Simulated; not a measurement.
# MgF2 (P4_2/mnm): Pb_Mg, q = +1

One charge state (+1) of a substitutional impurity in MgF2 (P4_2/mnm), run in a cell of 72 host atoms with 1 Mg taken out and 1 Pb put in.

Calculated with an electronic-structure code; plane-wave PAW DFT, PBEsol; relaxation and single points of a defect supercell at fixed charge in a uniform background.

## Step 1: Starting point

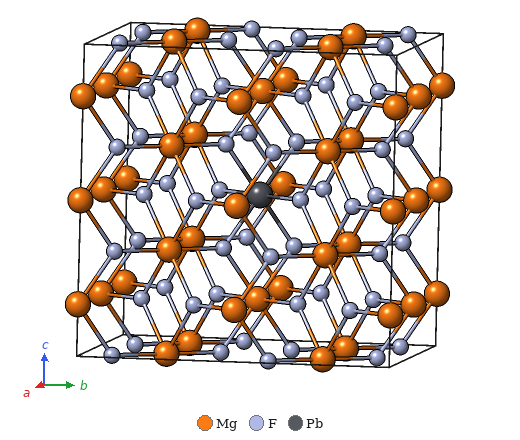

The starting structure, seen slightly off an axis (magnesium orange, fluorine light blue, lead dark grey). Some periodic images of atoms are drawn too.

The cell holds 72 atoms: 23 Mg, 48 F and 1 Pb. Its edges and angles: a = 9.279 Å, b = 9.279 Å, c = 9.191 Å, α = 90.0°, β = 90.0°, γ = 90.0°. It derives from MgF2 (space group P4_2/mnm). Nearest the centre at fractional (0.500, 0.500, 0.667): Pb68 at 0.00 Å, F15 at 1.99 Å, F71 at 1.99 Å, F28 at 2.00 Å, F54 at 2.00 Å, F34 at 2.00 Å, F48 at 2.00 Å, Mg62 at 3.06 Å. The cell carries charge +1.

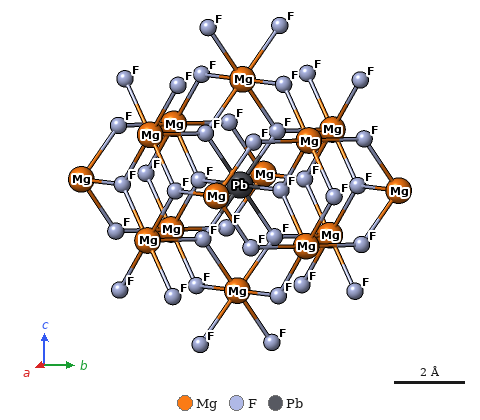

The atoms within 5 Å of the centre.

As a file:

```xyz
72
Lattice="9.2787 0.0000 0.0000 0.0000 9.2787 0.0000 0.0000 0.0000 9.1909" Properties=species:S:1:pos:R:3 pbc="T T T"
Mg    2.3197    2.3197    1.5318
Mg    0.0000    0.0000    0.0000
F     3.2315    3.2315    0.0000
F     3.7276    0.9118    1.5318
F     1.4079    1.4079    0.0000
F     0.9118    3.7276    1.5318
Mg    2.3197    2.3197    4.5955
Mg    0.0000    0.0000    3.0636
F     3.2315    3.2315    3.0636
F     3.7276    0.9118    4.5955
F     1.4079    1.4079    3.0636
F     0.9118    3.7276    4.5955
Mg    2.3197    2.3197    7.6591
Mg    0.0000    0.0000    6.1273
F     3.2315    3.2315    6.1273
F     3.7276    0.9118    7.6591
F     1.4079    1.4079    6.1273
F     0.9118    3.7276    7.6591
Mg    2.3197    6.9591    1.5318
Mg    0.0000    4.6394    0.0000
F     3.2315    7.8709    0.0000
F     3.7276    5.5512    1.5318
F     1.4079    6.0472    0.0000
F     0.9118    8.3669    1.5318
Mg    2.3197    6.9591    4.5955
Mg    0.0000    4.6394    3.0636
F     3.2315    7.8709    3.0636
F     3.7276    5.5512    4.5955
F     1.4079    6.0472    3.0636
F     0.9118    8.3669    4.5955
Mg    2.3197    6.9591    7.6591
Mg    0.0000    4.6394    6.1273
F     3.2315    7.8709    6.1273
F     3.7276    5.5512    7.6591
F     1.4079    6.0472    6.1273
F     0.9118    8.3669    7.6591
Mg    6.9591    2.3197    1.5318
Mg    4.6394    0.0000    0.0000
F     7.8709    3.2315    0.0000
F     8.3669    0.9118    1.5318
F     6.0472    1.4079    0.0000
F     5.5512    3.7276    1.5318
Mg    6.9591    2.3197    4.5955
Mg    4.6394    0.0000    3.0636
F     7.8709    3.2315    3.0636
F     8.3669    0.9118    4.5955
F     6.0472    1.4079    3.0636
F     5.5512    3.7276    4.5955
Mg    6.9591    2.3197    7.6591
Mg    4.6394    0.0000    6.1273
F     7.8709    3.2315    6.1273
F     8.3669    0.9118    7.6591
F     6.0472    1.4079    6.1273
F     5.5512    3.7276    7.6591
Mg    6.9591    6.9591    1.5318
Mg    4.6394    4.6394    0.0000
F     7.8709    7.8709    0.0000
F     8.3669    5.5512    1.5318
F     6.0472    6.0472    0.0000
F     5.5512    8.3669    1.5318
Mg    6.9591    6.9591    4.5955
Mg    4.6394    4.6394    3.0636
F     7.8709    7.8709    3.0636
F     8.3669    5.5512    4.5955
F     6.0472    6.0472    3.0636
F     5.5512    8.3669    4.5955
Mg    6.9591    6.9591    7.6591
Pb    4.6394    4.6394    6.1273
F     7.8709    7.8709    6.1273
F     8.3669    5.5512    7.6591
F     6.0472    6.0472    6.1273
F     5.5512    8.3669    7.6591
```

Screening for the image-charge correction: ε∞ = (2.03, 2.03, 2.06), ε0 = (5.73, 5.73, 4.84), from a response run on this crystal (DFPT, PBEsol) at that run's own cell.

The cell's shortest repeat is 9.2 Å.

The total moment is held at 1 μB.

## Step 2: Geometry, PBEsol

Each atom starts 0.05 Å or so off its site in a random direction: a symmetric start keeps its symmetry, and would miss off-centre moves and Jahn–Teller distortions. Forces are taken at one point at (¼, ¼, ¼). The cell holds 1 electron fewer than the neutral one, with a uniform background that keeps it neutral on the whole. The electron count is odd, so at least one spin is unpaired; this run locks the moment at 1 μB.

qp1_M1.relax/input.yaml reads:

```yaml
crystal:
  lattice:
    - [4.63936861, 0.0, 0.0]
    - [0.0, 4.63936861, 0.0]
    - [0.0, 0.0, 3.06364118]
  atoms:
    - { symbol: Mg, position: [0.5, 0.5, 0.5] }
    - { symbol: Mg, position: [0.0, 0.0, 0.0] }
    - { symbol: F, position: [0.69653738, 0.69653738, 0.0] }
    - { symbol: F, position: [0.80346262, 0.19653738, 0.5] }
    - { symbol: F, position: [0.30346262, 0.30346262, 0.0] }
    - { symbol: F, position: [0.19653738, 0.80346262, 0.5] }
  supercell: [2, 2, 3]
  defects: [{ substitution: { at: 67, symbol: Pb } }]
total_charge: 1
basis:
  ecutwfc: 420
  xc_grid: 2
hamiltonian:
  xc: pbesol
  pseudopotentials: { kind: paw, paw: { folder: soft_1 }, xc_functional: pbe }
kpoints:
  mp_grid: { grid: [1, 1, 1], shift: [0.25, 0.25, 0.25] }
magnetization:
  spin_polarized: true
  initial_magnetization: 1
  spin_locking: { lock_magnetization: hard }
scf:
  occupations: { method: fixed }
  max_iter: 80
output:
  forces: true
  charged_corrections: { epsilon: [2.03, 2.03, 2.06], static_epsilon: [5.73, 5.73, 4.84] }
relax:
  f_tol: 0.02
  max_steps: 80
  random_displacement: { amplitude: 0.05, seed: 1843 }
checkpoint:
  write: "../qp1_M1.relax.run"
  compress: false
  write_wavefunctions: true
  write_every: 100000
```

Launch:

```console
dft run input.yaml --threads 4 --pin off --max-ram 7536MiB --backend cpu --events-out ev --progress --plain --runs-dir out
```

Numbers of over 12 decimals in the logs are rounded to 6 here.

The program printed:

```text
[... repeated set-up lines and file paths are left out, and long positions are rounded to six places ...]
Engine: dft, aarch64-unknown-linux-gnu
Pseudopotentials: kind: paw
Pseudopotential: Mg, paw, valence charge 10, recommended cutoff 420 eV (normal), soft_1/Mg.paw
Pseudopotential: F, paw, valence charge 7, recommended cutoff 420 eV (normal), soft_1/F.paw
Pseudopotential: Pb, paw, valence charge 14, recommended cutoff 420 eV (normal), soft_1/Pb.paw
Functional definition: PBEsol
  exchange = pbesol_x
  correlation = pbesol_c
Crystal: 72 atoms, lattice volume = 791.292 Å³
Basis set: ecut = 420 eV, 15483 PW (Γ), exchange–correlation on 128×128×128 points (8 copies of the dense FFT grid, shifted against one another)
Bands: 362, of which v1, the nominal top of the filled ones, is band 290 counted from 1 (289 counted from 0)
Symmetry: 1 space group operations
k-points: 1
Non-local potential: Mg, projectors of the file, l = 0: 3, l = 1: 2, l = 2: 1
Non-local potential: F, projectors of the file, l = 0: 2, l = 1: 2, l = 2: 1
Non-local potential: Pb, projectors of the file, l = 0: 2, l = 1: 2, l = 2: 2, l = 3: 1
PAW form: soft (Blöchl's): semilocal exchange-correlation on the pseudo side does not see the compensation charge
PAW frozen core: Mg, regenerated for the run's functional, and the local potential with it (the file was generated under x = pbe(κ = 0.804, μ = 0.219515), c = pbe(β = 0.066725))
PAW frozen core: F, regenerated for the run's functional, and the local potential with it (the file was generated under x = pbe(κ = 0.804, μ = 0.219515), c = pbe(β = 0.066725))
PAW frozen core: Pb, regenerated for the run's functional, and the local potential with it (the file was generated under x = pbe(κ = 0.804, μ = 0.219515), c = pbe(β = 0.066725))
PAW one-centre angular grid: Mg, 110 points (default); XC on 64 Gauss nodes
PAW one-centre angular grid: F, 110 points (default); XC on 64 Gauss nodes
PAW one-centre angular grid: Pb, 590 points (default); XC on 64 Gauss nodes
Initial density: superposition of atomic densities (chi_scale 0.1, normalization cell, long waves kept (reshape's long-wave potential 0.12 eV rms))
Starting moments: Σ|m| = 1 μB on 72 of 72 sites
Initial wavefunctions: pseudopotential atomic-orbital guess
Functional: x = pbesol(κ = 0.804, μ = 0.123457), c = pbesol(β = 0.046)
SCF iter   1: F=—  HF=-94297.913056 eV  |F-HF|=—  |Δ(HF+E_count)|=         —  Δρ=5.86e-2 (↑5.61e-2 ↓5.86e-2)  dr2=7.20e1  dr2_m=1.69e-1  M=1.000 μB ∫|m|=1.104 μB  β_m=0.30  ethr=3.10e-3  ⟨swp⟩=5.0  Hψ=2148  notcnv=0  defer=138
preconditioner: auto → Resta (q_TF=auto, 2.590 Å⁻¹)  ε∞=3.0  [insulator: Δε(μ)=1.793 eV  Ē_g=18.651 eV  n_scr=250 (ndim 8)  ℏωp=26.2 eV  f_vac=0.003  ε∞_Penn≈3.0]
spin=Collinear: Resta preconditioning applied to the charge; magnetization (m = ρ↑ − ρ↓) channel mixes plain (no charge-response kernel on spin).
SCF iter   2: F=—  HF=-94281.409634 eV  |F-HF|=—  |Δ(HF+E_count)|=    1.65e1  Δρ=3.56e-2 (↑3.38e-2 ↓3.56e-2)  dr2=3.04e1  dr2_m=1.05e-1  M=1.000 μB ∫|m|=1.126 μB  β_m=0.52  ethr=3.10e-3  ⟨swp⟩=2.5  Hψ=1317  notcnv=0  defer=136
SCF iter   3: F=—  HF=-94272.467664 eV  |F-HF|=—  |Δ(HF+E_count)|=    8.94e0  Δρ=9.48e-3 (↑9.09e-3 ↓9.48e-3)  dr2=3.33e0  dr2_m=1.02e-2  M=1.000 μB ∫|m|=1.142 μB  β_m=0.62  ethr=3.10e-3  ⟨swp⟩=3.0  Hψ=1182  notcnv=0  defer=138
SCF iter   4: F=—  HF=-94271.664658 eV  |F-HF|=—  |Δ(HF+E_count)|=   8.03e-1  Δρ=2.55e-3 (↑2.55e-3 ↓2.47e-3)  dr2=2.13e-1  dr2_m=1.94e-4  M=1.000 μB ∫|m|=1.159 μB  β_m=0.71  ethr=5.75e-4  ⟨swp⟩=3.0  Hψ=1225  notcnv=0  defer=141
SCF iter   5: F=—  HF=-94271.665175 eV  |F-HF|=—  |Δ(HF+E_count)|=   5.17e-4  Δρ=8.50e-4 (↑8.35e-4 ↓8.50e-4)  dr2=1.59e-2  dr2_m=4.42e-5  M=1.000 μB ∫|m|=1.150 μB  β_m=0.84  ethr=3.67e-5  ⟨swp⟩=3.0  Hψ=1177  notcnv=0  defer=141
SCF iter   6: F=—  HF=-94271.676914 eV  |F-HF|=—  |Δ(HF+E_count)|=   1.17e-2  Δρ=6.36e-4 (↑6.09e-4 ↓6.36e-4)  dr2=6.89e-3  dr2_m=1.04e-5  M=1.000 μB ∫|m|=1.150 μB  β_m=0.71  ethr=2.75e-6  ⟨swp⟩=3.0  Hψ=1012  notcnv=0  defer=141
SCF iter   7: F=—  HF=-94271.677994 eV  |F-HF|=—  |Δ(HF+E_count)|=   1.08e-3  Δρ=1.02e-4 (↑1.00e-4 ↓1.02e-4)  dr2=2.03e-4  dr2_m=5.03e-7  M=1.000 μB ∫|m|=1.150 μB  β_m=0.81  ethr=1.19e-6  ⟨swp⟩=2.0  Hψ=1121  notcnv=0  defer=141
SCF iter   8: F=—  HF=-94271.678203 eV  |F-HF|=—  |Δ(HF+E_count)|=   2.10e-4  Δρ=5.03e-5 (↑5.03e-5 ↓5.03e-5)  dr2=4.65e-5  dr2_m=3.55e-8  M=1.000 μB ∫|m|=1.150 μB  β_m=0.76  ethr=3.51e-8  ⟨swp⟩=3.0  Hψ=1327  notcnv=0  defer=141
SCF iter   9: F=-94271.678214 eV  HF=-94271.678215 eV  |F-HF|=1.13e-6  |Δ(HF+E_count)|=   1.20e-5  Δρ=1.60e-5 (↑1.56e-5 ↓1.60e-5)  dr2=4.77e-6  dr2_m=7.31e-9  M=1.000 μB ∫|m|=1.150 μB  ethr=1.73e-9  ⟨swp⟩=3.0  Hψ=2584  notcnv=0
SCF 1 converged in 9 iterations: F = -94271.678214 eV  dr2 = 4.77e-6
  greatest PAW one-centre occupation: 1.000 electrons in one spin orbital (limit 2), on the Mg atom at site 55 (counted from 0), in its partial waves of l = 0
relax step   1: F+E_penalty+E_count = -94271.67821412 eV  Δ(F+E_penalty+E_count) = +0.000e0 eV  max|allowed force component| = 4.631e0 eV/Å  Δτ_max = 0.0000 Å  (9 SCF iters, dr2 threshold 1.00e-5 eV, accepted)
[... the SCF cycles and remarks between the steps are left out from here to the last step ...]
relax step   2: F+E_penalty+E_count = -94274.45581864 eV  Δ(F+E_penalty+E_count) = -2.778e0 eV  max|allowed force component| = 9.881e-1 eV/Å  Δτ_max = 0.1737 Å  (6 SCF iters, dr2 threshold 1.00e-4 eV, accepted)
relax step   3: F+E_penalty+E_count = -94275.01377359 eV  Δ(F+E_penalty+E_count) = -5.580e-1 eV  max|allowed force component| = 1.629e-1 eV/Å  Δτ_max = 0.0966 Å  (6 SCF iters, dr2 threshold 6.10e-5 eV, accepted)
relax step   4: F+E_penalty+E_count = -94275.03160817 eV  Δ(F+E_penalty+E_count) = -1.783e-2 eV  max|allowed force component| = 4.052e-2 eV/Å  Δτ_max = 0.0220 Å  (6 SCF iters, dr2 threshold 1.66e-6 eV, accepted)
SCF iter   1: F=—  HF=-94275.032034 eV  |F-HF|=—  |Δ(HF+E_count)|=         —  Δρ=5.85e-4 (↑5.15e-4 ↓5.85e-4)  dr2=4.12e-3  dr2_m=9.94e-5  M=1.000 μB ∫|m|=1.161 μB  β_m=0.30  ethr=5.51e-6  ⟨swp⟩=5.0  Hψ=1533  notcnv=0  defer=141
SCF iter   2: F=—  HF=-94275.031619 eV  |F-HF|=—  |Δ(HF+E_count)|=   4.16e-4  Δρ=4.12e-4 (↑3.67e-4 ↓4.12e-4)  dr2=2.08e-3  dr2_m=4.96e-5  M=1.000 μB ∫|m|=1.161 μB  β_m=0.65  ethr=7.12e-7  ⟨swp⟩=1.0  Hψ=774  notcnv=0  defer=141
SCF iter   3: F=—  HF=-94275.031294 eV  |F-HF|=—  |Δ(HF+E_count)|=   3.25e-4  Δρ=5.66e-5 (↑4.66e-5 ↓5.66e-5)  dr2=5.09e-5  dr2_m=5.48e-7  M=1.000 μB ∫|m|=1.161 μB  β_m=0.61  ethr=3.59e-7  ⟨swp⟩=2.0  Hψ=1165  notcnv=0  defer=141
SCF iter   4: F=—  HF=-94275.033147 eV  |F-HF|=—  |Δ(HF+E_count)|=   1.85e-3  Δρ=2.00e-5 (↑1.68e-5 ↓2.00e-5)  dr2=5.26e-6  dr2_m=8.62e-8  M=1.000 μB ∫|m|=1.161 μB  β_m=0.68  ethr=8.78e-9  ⟨swp⟩=2.5  Hψ=1050  notcnv=0  defer=130
SCF iter   5: F=—  HF=-94275.033149 eV  |F-HF|=—  |Δ(HF+E_count)|=   1.99e-6  Δρ=5.62e-6 (↑5.42e-6 ↓5.62e-6)  dr2=5.03e-7  dr2_m=4.87e-9  M=1.000 μB ∫|m|=1.161 μB  β_m=0.74  ethr=9.08e-10  ⟨swp⟩=2.0  Hψ=1099  notcnv=0  defer=130
SCF iter   6: F=—  HF=-94275.033150 eV  |F-HF|=—  |Δ(HF+E_count)|=   2.35e-7  Δρ=2.67e-6 (↑2.43e-6 ↓2.67e-6)  dr2=1.32e-7  dr2_m=7.71e-10  M=1.000 μB ∫|m|=1.161 μB  β_m=0.67  ethr=1.73e-11  ⟨swp⟩=4.0  Hψ=2281  notcnv=0
SCF iter   7: F=-94275.033150 eV  HF=-94275.033150 eV  |F-HF|=2.44e-9  |Δ(HF+E_count)|=   1.10e-8  Δρ=5.97e-7 (↑5.14e-7 ↓5.97e-7)  dr2=9.00e-9  dr2_m=7.72e-11  M=1.000 μB ∫|m|=1.161 μB  ethr=1.73e-11  ⟨swp⟩=3.5  Hψ=1906  notcnv=0
SCF 5 converged in 7 iterations: F = -94275.033150 eV  dr2 = 9.00e-9
relax step   5: F+E_penalty+E_count = -94275.03314968 eV  Δ(F+E_penalty+E_count) = -1.542e-3 eV  max|allowed force component| = 3.065e-3 eV/Å  Δτ_max = 0.0090 Å  (7 SCF iters, accepted)
NSCF: frozen V_eff on 1 k-points
the band table was solved once a step of the walk had ended and its energy, with any forces and stress, was formed, with the checks that follow a solve (3044 applications of the Hamiltonian). They found nothing against the state; [...]
SCF converged after 7 iterations
Stability checked in part: among states of this total moment the steps that led to this state did not find it unstable. No probe was made; neither looks for a lower state of another moment (fixed_total_moment; see scf.lower_state_search)
Magnetization: 1.0000 μB (290.0000 up, 289.0000 down)
Absolute magnetization: 1.0628 μB (∫|ρ↑−ρ↓|, with the PAW one-centre terms)
Spin contamination: 0.0005 ħ² per cell (⟨S²⟩ above its minimum at these occupations)
Per-site moments (μB) at R_I (Å): [(1.1175948246383923e-5, 0.818898), (3.574344681280191e-6, 0.812014), (0.000420021, 0.824177), [... 69 left out ...]
Free energy (F): -94275.033150 eV
Harris-Foulkes:  -94275.033150 eV  (|F-HF|=2.44e-9)
Internal energy: -94275.033150 eV  (E = F + TS)
E sigma→0 (E₀):  -94275.033150 eV
Fermi energy:    4.205482 (↑ 4.205482, ↓ 2.502967) eV
--- Per-component energies (eV) ---
  E_band       = -9478.104467
  E_kinetic    = 11467.048415
  E_local      = -65442.866842  (includes V_loc(G=0)·N_el)
  E_nonlocal   = 9003.548476
  E_hartree    = 22947.285563
  E_xc         = -4476.817189
  E_vxc        = -5657.039867  (∫ρ·V_xc dr)
  E_paw        = -26430.628651  (= ΣΔE_a)
  E_vpaw       = -4743.395594  (= ΣTr[D̂ρ^β])
  E_aug_tail   = 0.029162  (compensation charges beyond the density's cutoff)
  E_ewald      = -41346.085335
  E_core_change = 3.453251  (= ΣΔE_core)
  E_smearing   = -0.000000  (= −TS)
  E_closure    = -0.000000  (closes the sum)
  E_deformation_potential = 13.149121  (in the stress; not in F)
  Σ components = -94275.033150   (vs F -94275.033150, Δ=0.00e0)
--- Forces (eV/Å), atoms counted from 1 ---
  atom   1  Mg     0.00136015     0.00033969     0.00091011
  atom   2  Mg     0.00012394    -0.00039941    -0.00108898
  [... 12 atoms left out ...]
  atom  15  F      0.00297753     0.00294168    -0.00060428
  [... 12 atoms left out ...]
  atom  28  F     -0.00220642     0.00207549    -0.00084853
  [... 5 atoms left out ...]
  atom  34  F     -0.00216959     0.00119356     0.00015316
  atom  35  F      0.00027413     0.00015615    -0.00018653
  [... 12 atoms left out ...]
  atom  48  F      0.00198193    -0.00144909    -0.00104449
  [... 5 atoms left out ...]
  atom  54  F      0.00174144    -0.00197877     0.00068877
  [... 1 atom left out ...]
  atom  56  Mg    -0.00023097     0.00106009    -0.00261383
  [... 5 atoms left out ...]
  atom  62  Mg    -0.00107127    -0.00067451     0.00205348
  [... 5 atoms left out ...]
  atom  68  Pb     0.00052329    -0.00077038    -0.00052429
  [... 2 atoms left out ...]
  atom  71  F     -0.00306546    -0.00143593     0.00000588
  [... 1 atom left out ...]
  max |Σ_I F_I| component: 2.66e-5 eV/Å
--- Charged-cell corrections in eV (Makov–Payne, q = +1.000 e, ε = [5.730, 5.730, 4.840]) ---
  F (periodic)     = -94275.033150  (uncorrected; the corrections below are reported, never added to it)
  E_corr1          = +0.406973  (monopole, q²α_M/2ε̄L, of the cell on which ε is isotropic)
  F Makov-Payne    = -94274.626177  (F + E_corr1; no measured alignment; for a localised charge, not one spread in a band: unchecked)
  no potential alignment in this run, which stands beside a crystal: run the host's input off dft write-host-input, and read the two finished runs by dft place-levels (neither reads a slab, a wire or a sheet, whose cell leaves a vacuum)
--- Band table (eV) ---
  k-point 0 ↑: bands = ["-68.0096", "-68.0069", "-67.8722", "-67.8719", [... 354 left out ...] "18.1405", "18.1985", "18.2069", "18.2902"]
  k-point 0 ↓: bands = ["-68.0098", "-68.0070", "-67.8719", "-67.8717", [... 354 left out ...] "18.1485", "18.2015", "18.2157", "18.2986"]
--- Relaxed structure (5 steps of the walk, 5 accepted, 0 SCFs on fresh bases) ---
  F+E_penalty+E_count = -94275.03314968 eV   max|allowed force component| = 3.065e-3 eV/Å
  atoms:
    - { symbol: Mg, position: [0.251136, 0.251289, 0.166411] }
    - { symbol: Mg, position: [-0.000157, 4.8261210843030254e-5, 0.002658] }
    [... 12 atoms left out ...]
    - { symbol: F, position: [0.333968, 0.334013, 0.666439] }
    [... 12 atoms left out ...]
    - { symbol: F, position: [0.394869, 0.605117, 0.477614] }
    [... 5 atoms left out ...]
    - { symbol: F, position: [0.394923, 0.605182, 0.855312] }
    - { symbol: F, position: [0.158193, 0.648152, 0.666467] }
    [... 12 atoms left out ...]
    - { symbol: F, position: [0.604681, 0.395090, 0.478023] }
    [... 5 atoms left out ...]
    - { symbol: F, position: [0.604726, 0.395129, 0.854883] }
    [... 1 atom left out ...]
    - { symbol: Mg, position: [0.499902, 0.499967, 0.010784] }
    [... 5 atoms left out ...]
    - { symbol: Mg, position: [0.499945, 0.500000, 0.322131] }
    [... 5 atoms left out ...]
    - { symbol: Pb, position: [0.499533, 0.500325, 0.666462] }
    [... 2 atoms left out ...]
    - { symbol: F, position: [0.665999, 0.665733, 0.666422] }
    [... 1 atom left out ...]
```

Elapsed: 2.6 min, on 4 threads of Arm Neoverse V1, shared host; peak memory 3.2 GiB; 10 min of CPU time.

The steps of the relaxation:

```
step  energy less that of the first step (eV)  largest force component (eV/Å)
   1                                   0.0000                          4.6307
   2                                  -2.7776                          0.9881
   3                                  -3.3356                          0.1629
   4                                  -3.3534                          0.0405
   5                                  -3.3549                          0.0031
```

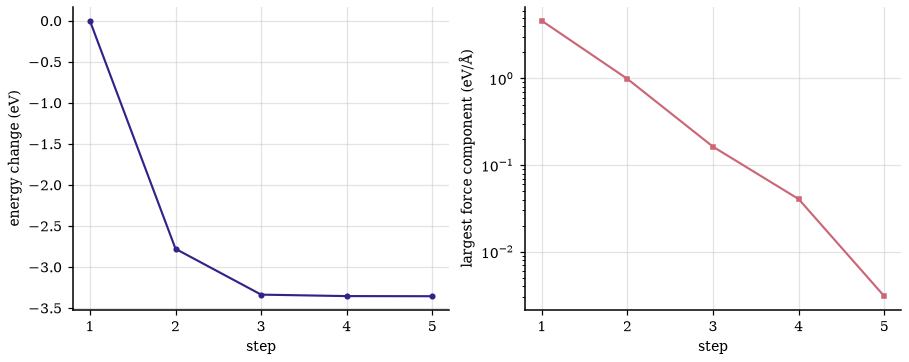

Energy and largest force along the relaxation.

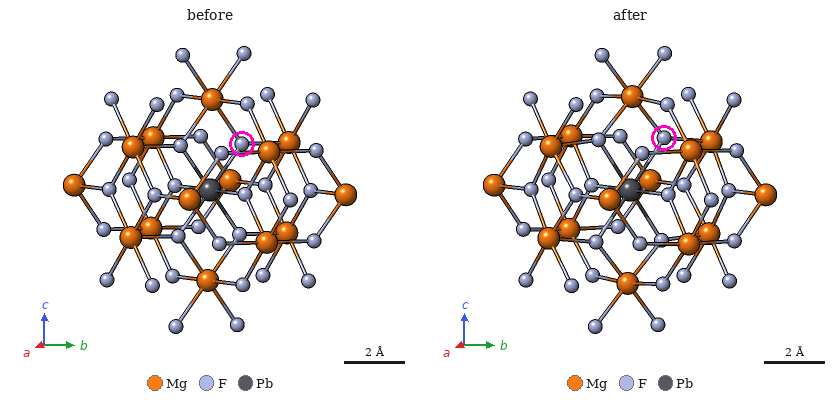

Before and after: the atoms that start within 5 Å of the centre. F34, which moves most, is ringed if it is among them.

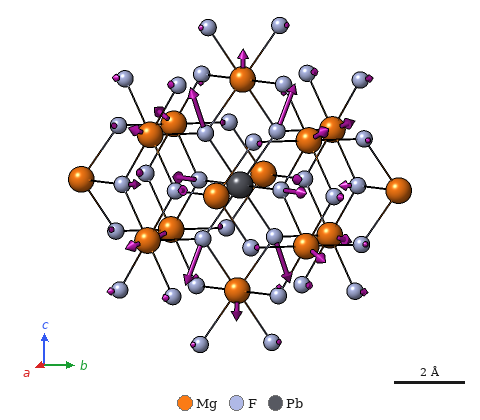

Displacements in the relaxation from the typed sites near the centre, exaggerated, the mean shift taken out; the longest in the cell stands for 0.22 Å.

The atoms that moved most (Å, from the sites as typed, ahead of the random displacement, the mean shift of all atoms taken out):

```
atom      dx      dy      dz  length
 F34  -0.062   0.064   0.204   0.223
 F28  -0.062   0.063  -0.204   0.222
 F54   0.061  -0.062   0.200   0.218
 F48   0.061  -0.062  -0.200   0.218
 F15  -0.131  -0.133   0.000   0.187
 F71   0.134   0.130   0.000   0.186
Mg13  -0.083  -0.084   0.050   0.128
Mg61   0.084   0.083  -0.050   0.128
```

The largest force component ends at 0.0031 eV/Å, within the tolerance of 0.02 eV/Å. The energy fell by 3.35 eV, counted from the randomly displaced start.

Neighbours of Pb68 at the end:

```
atom  distance (Å)
 F71         2.177
 F15         2.177
 F28         2.214
 F34         2.214
 F54         2.215
 F48         2.215
Mg56         3.165
Mg62         3.165
```

[end of part 1 of 2]

[Logs are printed without paths, hosts, clocks, repeated set-up lines and the standing remarks that a program may print on its own settings, such as how far it seeks lower states.]

[Hosts, paths, dates, database ids (printed as entryN), source tags and the programs' standing remarks are cut or masked in the printed files.]

[A defect's name tells the site on which it was built; relaxed atoms can leave that site.]

[For some hosts the program warned that the k-mesh of the response run may be too coarse for force constants and the static dielectric constant; such warnings are not shown here.]
